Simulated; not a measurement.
**MnO: magnetic order and moments**

The task, for MnO: test the held total moment.

Computed with an electronic-structure code (DFT PBE, scalar-relativistic, plane waves, PAW, unless a step's input says otherwise).

1 further run of the same task is left out (it didn't finish).

**1. The structure to begin with**

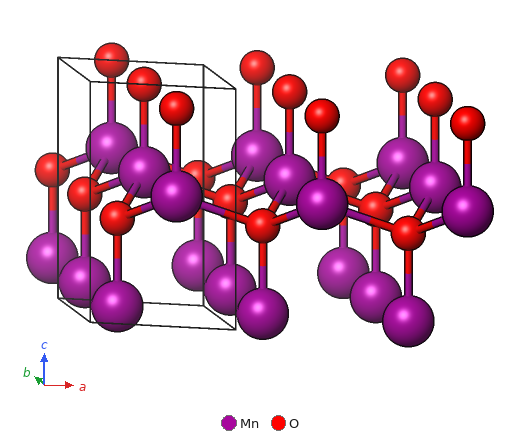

The starting structure, seen slightly off an axis (manganese purple, oxygen red). 3×3×1 cells are drawn.

Structure file:

```xyz
4
Lattice="3.3717 0.0000 0.0000 -1.6859 2.9200 0.0000 0.0000 0.0000 5.3855" Properties=species:S:1:pos:R:3 pbc="T T T"
Mn    0.0000    1.9467    0.0590
Mn    1.6859    0.9733    2.7518
O     0.0000    1.9467    2.0221
O     1.6859    0.9733    4.7148
```

Source of the structure: the Crystallography Open Database. It is taken as it stands there.

**2. The base input**

Input file input.yaml:

```yaml
crystal:
  lattice:
    - [3.3717009293, 0.0, 0.0]
    - [-1.6858504646, 2.9199786587, 0.0]
    - [0.0, 0.0, 5.3855]
  atoms:
    - { symbol: Mn, position: [0.3333333333, 0.6666666667, 0.01096], spin: 4.22 }
    - { symbol: Mn, position: [0.6666666667, 0.3333333333, 0.51096], spin: 4.22 }
    - { symbol: O, position: [0.3333333333, 0.6666666667, 0.37547], spin: 0.25 }
    - { symbol: O, position: [0.6666666667, 0.3333333333, 0.87547], spin: 0.25 }
basis:
  ecutwfc: 420
kpoints:
  mp_grid: { grid: [12, 12, 8] }
hamiltonian:
  xc: pbe
scf:
  occupations: { method: gaussian, width: 0.1 }
output:
  forces: true
  stress: true
  eigenvalues: true
  populations: true
  write_density: true
  write_potential: true
  elf: true
  volumetric_format: npy
magnetization:
  spin_polarized: true
```

It was run beforehand and gave: -2233.0862 eV/atom at zero smearing, pressure 6.09 GPa, largest force 0.629 eV/Å, no gap on the mesh, site moments Mn +3.84 (×2), O +0.23 (×2) μB, in 12 SCF cycles and 49 s.

**3. Held total moment: 0 μB**

Input file input.yaml:

```yaml
crystal:
  lattice:
    - [3.3717009293, 0.0, 0.0]
    - [-1.6858504646, 2.9199786587, 0.0]
    - [0.0, 0.0, 5.3855]
  atoms:
    - { symbol: Mn, position: [0.3333333333, 0.6666666667, 0.01096] }
    - { symbol: Mn, position: [0.6666666667, 0.3333333333, 0.51096] }
    - { symbol: O, position: [0.3333333333, 0.6666666667, 0.37547] }
    - { symbol: O, position: [0.6666666667, 0.3333333333, 0.87547] }
basis:
  ecutwfc: 420
kpoints:
  mp_grid: { grid: [12, 12, 8] }
hamiltonian:
  xc: pbe
scf:
  occupations: { method: gaussian, width: 0.1 }
  lower_state_search: "off"
output:
  forces: true
  stress: true
  eigenvalues: true
magnetization:
  spin_polarized: true
  initial_magnetization: 0.0
  spin_locking: { lock_magnetization: hard }
```

Run with:

```console
$ dft run input.yaml --threads 1 --pin off --max-ram 2560MiB --backend cpu --events-out ev --progress --plain --runs-dir out
```

What it wrote, cut to the lines that bear on the results:

```text
Warning: output.stress: scf.convergence.dr2_threshold = 1e-7 eV (the SCF's general default) is looser than the 4e-10 eV advised for a printed stress (1e-10 eV for each atom of the cell: 4). What an SCF threshold leaves in a stress goes as its square root, and in the free energy as the [...]
Warning: RAYON_NUM_THREADS=1 ignored (pool sized by the plan → 1); use --threads N
[...]
Pseudopotentials: kind: paw
Pseudopotential: Mn, paw, valence charge 15, recommended cutoff 420 eV (normal), Mn.paw
Pseudopotential: O, paw, valence charge 6, recommended cutoff 420 eV (normal), O.paw
Functional definition: PBE
[...]
Crystal: 4 atoms, lattice volume = 53.022 Å³
Basis set: ecut = 420 eV, 1085 PW (Γ), exchange–correlation on 48×48×72 points (8 copies of the dense FFT grid, shifted against one another)
Bands: 26, of which v1, the nominal top of the filled ones, is band 21 counted from 1 (20 counted from 0)
Symmetry: 12 space group operations
Space group: P63mc (ITA 186), of the structure as read, at distance tolerance 3.8e-5 Å
k-points: 95 of 1152 (time reversal used)
[...]
SCF iter   1: F=—  HF=-8937.676970 eV  |F-HF|=—  |Δ(HF+E_count)|=         —  Δρ=2.10e-1 (↑2.10e-1 ↓2.10e-1)  dr2=9.23e1  dr2_m=0.00e0  M=0.000 μB ∫|m|=0.000 μB  β_m=0.30  ethr=3.10e-3  ⟨swp⟩=3.7  Hψ=8535  notcnv=0
[...]
spin=Collinear: Kerker preconditioning applied to the charge; magnetization (m = ρ↑ − ρ↓) channel mixes plain (no charge-response kernel on spin).
[...]
SCF iter  12: F=-8929.006283 eV  HF=-8929.006283 eV  |F-HF|=3.50e-8  |Δ(HF+E_count)|=   1.91e-8  Δρ=4.84e-6 (↑4.84e-6 ↓4.84e-6)  dr2=4.38e-8  dr2_m=0.00e0  M=0.000 μB ∫|m|=0.000 μB  ethr=2.38e-10  ⟨swp⟩=4.4  Hψ=8956  notcnv=0
[...]
SCF converged after 12 iterations
Stability checked in part: among states of this total moment the steps that led to this state did not find it unstable. No probe was made; neither looks for a lower state of another moment (fixed_total_moment; see scf.lower_state_search)
Magnetization: 0.0000 μB (21.0000 up, 21.0000 down)
Absolute magnetization: 0.0000 μB (∫|ρ↑−ρ↓|)
Spin contamination: 0.0000 ħ² per cell (⟨S²⟩ above its minimum at these occupations)
Per-site moments (μB) at R_I (Å): [(0.0, 0.8097657995625), (0.0, 0.8097657995624999), (0.0, 0.8097657995625), (0.0, 0.8097657995624999)]
Free energy (F): -8929.006283 eV
[...]
E sigma→0 (E₀):  -8928.982828 eV
Entropy (-TS):   -0.046910 eV (-11.728 meV/atom)
Fermi energy:    10.001550 (↑ 10.001550, ↓ 10.001550) eV
[...]
--- Forces (eV/Å), atoms counted from 1 ---
  atom   1  Mn     0.00000000    -0.00000000    -0.23163312
  atom   2  Mn    -0.00000000     0.00000000    -0.23163312
  atom   3  O     -0.00000000     0.00000000     0.23159566
  atom   4  O      0.00000000    -0.00000000     0.23159566
[...]
--- Stress (GPa, compression-positive) ---
      -31.749601      -0.000000       0.000000
       -0.000000     -31.749601      -0.000000
        0.000000      -0.000000     -24.115726
  P = ⅓ Tr σ = -29.2050 GPa (-292.050 kbar)
--- Band table (eV; the first three rows and the last of 190) ---
  k-point 0 ↑: bands = ["-69.2507", "-69.2473", "-38.1580", "-38.1159", "-37.9738", "-37.9738", "-37.9671", "-37.9671", "-9.9587", "-9.4926", "3.3632", "4.3023", "4.4963", "4.4963", "4.7544", "4.7544", "9.2240", "9.2240", "9.4519", "9.6418", "9.7978", "9.7978", "10.8472", "10.8472", [...]
[...]
```

It took 17 s on 1 thread of Arm Neoverse V1, shared host; peak memory 0.45 GiB.

This run gives -2232.2457 eV/atom at zero smearing, pressure -29.20 GPa, largest force 0.232 eV/Å and no gap on the mesh. The log warns that no starting moments were given.

**4. Held total moment set to 1.25 μB**

Edit input.yaml of step 3 so:

```diff
@@ -25,3 +25,3 @@
   spin_polarized: true
-  initial_magnetization: 0.0
+  initial_magnetization: 1.25
   spin_locking: { lock_magnetization: hard }
```

Run with:

```console
$ dft run input.yaml --threads 1 --pin off --max-ram 2560MiB --backend cpu --events-out ev --progress --plain --runs-dir out
```

What it wrote, cut to the lines that bear on the results:

```text
[...]
SCF converged after 19 iterations
Stability checked in part: among states of this total moment the steps that led to this state did not find it unstable. No probe was made; neither looks for a lower state of another moment (fixed_total_moment; see scf.lower_state_search)
Magnetization: 1.2500 μB (21.6250 up, 20.3750 down)
Absolute magnetization: 2.0609 μB (∫|ρ↑−ρ↓|, with the PAW one-centre terms)
Spin contamination: 0.7439 ħ² per cell (⟨S²⟩ above its minimum at these occupations)
Per-site moments (μB) at R_I (Å): [(0.5419521197445214, 0.8097657995625), (0.5419521197445212, 0.8097657995624999), (0.007862743389101881, 0.8097657995625), (0.007862743389101886, 0.8097657995624999)]
Free energy (F): -8929.198463 eV
[...]
E sigma→0 (E₀):  -8929.185153 eV
Entropy (-TS):   -0.026621 eV (-6.655 meV/atom)
Fermi energy:    10.149796 (↑ 10.083492, ↓ 10.216101) eV
[...]
--- Forces (eV/Å), atoms counted from 1 ---
  atom   1  Mn     0.00000000    -0.00000000    -0.26916544
  atom   2  Mn    -0.00000000     0.00000000    -0.26916544
  atom   3  O     -0.00000000     0.00000000     0.26914735
  atom   4  O     -0.00000000     0.00000000     0.26914735
[...]
--- Stress (GPa, compression-positive) ---
      -28.292396      -0.000000       0.000000
       -0.000000     -28.292396      -0.000000
        0.000000      -0.000000     -21.415984
  P = ⅓ Tr σ = -26.0003 GPa (-260.003 kbar)
--- Band table (eV; the first three rows and the last of 190) ---
  k-point 0 ↑: bands = ["-69.6520", "-69.6487", "-38.7617", "-38.7213", "-38.2602", "-38.2602", "-38.2536", "-38.2536", "-9.8982", "-9.4263", "3.3885", "4.3695", "4.4722", "4.4722", "4.7847", "4.7847", "8.6431", "8.6431", "8.9938", "8.9938", "9.5324", "9.6208", "10.7683", "10.7683", [...]
[...]
```

Wall time 53 s (1 thread of Arm Neoverse V1, shared host); peak memory 0.48 GiB.

This run gives -2232.2963 eV/atom at zero smearing, pressure -26.00 GPa, largest force 0.269 eV/Å and no gap on the mesh. Site moments in spheres: Mn +0.54 (×2) μB; cell moment 1.25 μB.

**5. Held total moment set to 2.5 μB**

Edit input.yaml of step 4 so:

```diff
@@ -25,3 +25,3 @@
   spin_polarized: true
-  initial_magnetization: 1.25
+  initial_magnetization: 2.5
   spin_locking: { lock_magnetization: hard }
```

Run with:

```console
$ dft run input.yaml --threads 1 --pin off --max-ram 2560MiB --backend cpu --events-out ev --progress --plain --runs-dir out
```

What it wrote, cut to the lines that bear on the results:

```text
Warning: output.stress: scf.convergence.dr2_threshold = 1e-7 eV (the SCF's general default) is looser than the 4e-10 eV advised for a printed stress (1e-10 eV for each atom of the cell: 4). What an SCF threshold leaves in a stress goes as its square root, and in the free energy as the [...]
Warning: RAYON_NUM_THREADS=1 ignored (pool sized by the plan → 1); use --threads N
[...]
[... 4 set-up lines as earlier in the session ...]
[...]
Crystal: 4 atoms, lattice volume = 53.022 Å³
Basis set: ecut = 420 eV, 1085 PW (Γ), exchange–correlation on 48×48×72 points (8 copies of the dense FFT grid, shifted against one another)
Bands: 27, of which v1, the nominal top of the filled ones, is band 21 counted from 1 (20 counted from 0)
[... 2 set-up lines as earlier in the session ...]
[...]
Magnetization: 2.5000 μB (22.2500 up, 19.7500 down)
Absolute magnetization: 2.7396 μB (∫|ρ↑−ρ↓|, with the PAW one-centre terms)
Spin contamination: 0.2231 ħ² per cell (⟨S²⟩ above its minimum at these occupations)
Per-site moments (μB) at R_I (Å): [(1.1300659932527692, 0.8097657995625), (1.1300659932527697, 0.8097657995624999), (-0.030046814015039378, 0.8097657995625), (-0.030046814015039728, 0.8097657995624999)]
Free energy (F): -8929.377961 eV
[...]
E sigma→0 (E₀):  -8929.355499 eV
Entropy (-TS):   -0.044924 eV (-11.231 meV/atom)
Fermi energy:    10.170126 (↑ 9.935394, ↓ 10.404858) eV
[...]
--- Forces (eV/Å), atoms counted from 1 ---
  atom   1  Mn     0.00000000    -0.00000000    -0.10253310
  atom   2  Mn    -0.00000000    -0.00000000    -0.10253310
  atom   3  O      0.00000000     0.00000000     0.10251664
  atom   4  O      0.00000000    -0.00000000     0.10251664
[...]
--- Stress (GPa, compression-positive) ---
      -27.934712      -0.000000       0.000000
       -0.000000     -27.934712      -0.000000
        0.000000      -0.000000     -20.701138
  P = ⅓ Tr σ = -25.5235 GPa (-255.235 kbar)
--- Band table (eV; the first three rows and the last of 190) ---
[... band rows left out ...]
[...]
```

It took 55 s on 1 thread of Arm Neoverse V1, shared host; peak memory 0.49 GiB.

This run gives -2232.3389 eV/atom at zero smearing, pressure -25.52 GPa, largest force 0.103 eV/Å and no gap on the mesh. Site moments in spheres: Mn +1.13 (×2) μB; cell moment 2.50 μB.

**6. Held total moment set to 3.75 μB**

Edit input.yaml of step 5 so:

```diff
@@ -25,3 +25,3 @@
   spin_polarized: true
-  initial_magnetization: 2.5
+  initial_magnetization: 3.75
   spin_locking: { lock_magnetization: hard }
```

Run with:

```console
$ dft run input.yaml --threads 1 --pin off --max-ram 2560MiB --backend cpu --events-out ev --progress --plain --runs-dir out
```

What it wrote, cut to the lines that bear on the results:

```text
[...]
SCF converged after 15 iterations
Stability checked in part: among states of this total moment the steps that led to this state did not find it unstable. No probe was made; neither looks for a lower state of another moment (fixed_total_moment; see scf.lower_state_search)
Magnetization: 3.7500 μB (22.8750 up, 19.1250 down)
Absolute magnetization: 4.0768 μB (∫|ρ↑−ρ↓|, with the PAW one-centre terms)
Spin contamination: 0.1586 ħ² per cell (⟨S²⟩ above its minimum at these occupations)
Per-site moments (μB) at R_I (Å): [(1.6912632375113588, 0.8097657995625), (1.691263237511359, 0.8097657995624999), (-0.046335392220659, 0.8097657995625), (-0.04633539222065895, 0.8097657995624999)]
Free energy (F): -8929.767897 eV
[...]
E sigma→0 (E₀):  -8929.749037 eV
Entropy (-TS):   -0.037719 eV (-9.430 meV/atom)
Fermi energy:    10.204805 (↑ 9.827227, ↓ 10.582383) eV
[...]
--- Forces (eV/Å), atoms counted from 1 ---
  atom   1  Mn     0.00000000    -0.00000000     0.08663950
  atom   2  Mn    -0.00000000     0.00000000     0.08663950
  atom   3  O     -0.00000000    -0.00000000    -0.08665350
  atom   4  O     -0.00000000     0.00000000    -0.08665350
[...]
--- Stress (GPa, compression-positive) ---
      -25.142146      -0.000000      -0.000000
       -0.000000     -25.142146      -0.000000
        0.000000      -0.000000     -18.916754
  P = ⅓ Tr σ = -23.0670 GPa (-230.670 kbar)
--- Band table (eV; the first three rows and the last of 190) ---
  k-point 0 ↑: bands = ["-70.3430", "-70.3398", "-39.2041", "-39.1650", "-39.0557", "-39.0557", "-39.0494", "-39.0494", "-9.8473", "-9.3725", "3.4033", "4.2344", "4.3792", "4.3792", "4.6780", "4.6780", "8.1205", "8.1205", "8.6366", "8.6366", "8.8564", "9.5752", "10.1396", "10.1396", [...]
[...]
```

Wall time 42 s (1 thread of Arm Neoverse V1, shared host); peak memory 0.49 GiB.

Read-out: -2232.4373 eV/atom at zero smearing, pressure -23.07 GPa, largest force 0.087 eV/Å and no gap on the mesh. Site moments in spheres: Mn +1.69 (×2) μB; cell moment 3.75 μB.

(Part 1 of 2 ends here.)
